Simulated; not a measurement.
# Valence spectra of TiC from ultraviolet to X-rays

TiC in the cubic space group Fm3̄m, a = 4.319 Å. A PBE calculation by the program (a plane-wave cutoff of 420 eV and 18 × 18 × 18 k-points); the density of states was taken on 28 × 28 × 28 k-points. Each shell's density of states is weighted with its atomic cross section and broadened (Gaussian of 0.1 eV, Lorentzian of 0.1 eV).

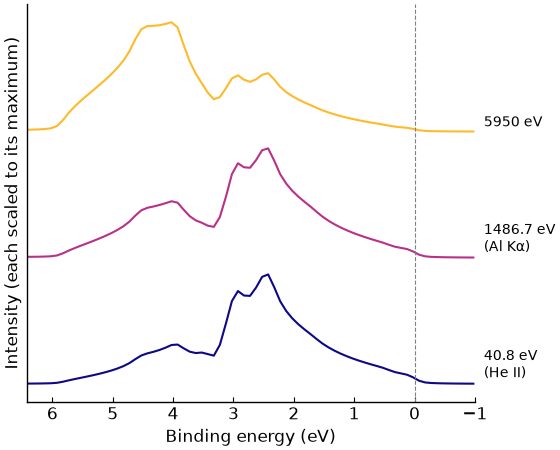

Shares of the plotted intensity:

```
    photon energy  Ti 3d (%)  Ti 4s (%)  C 2p (%)  C 2s (%)
  40.8 eV (He II)         64          0        35         1
1486.7 eV (Al Kα)         68         12         9         8
          5950 eV         23         57         4        14
```

The strongest peak in the plot lies at 2.4 eV for 40.8 eV photons and at 4.0 eV for 5950 eV photons. Ti 4s gives 0 % of the plotted intensity at 40.8 eV and 57 % at 5950 eV. Another strong line lies outside the plot: C 2s at 9.5 eV (with 1486.7 and 5950 eV photons).

The levels are Kohn–Sham ones, so measured peaks can lie elsewhere, and satellites and background are missing.

Measured cost: 2.1 s on 4 threads of Arm Neoverse V2, shared host (SCF and DOS, PBE, TiC, 2 atoms, k-mesh 18×18×18, cutoff 420 eV, dense mesh 28×28×28).
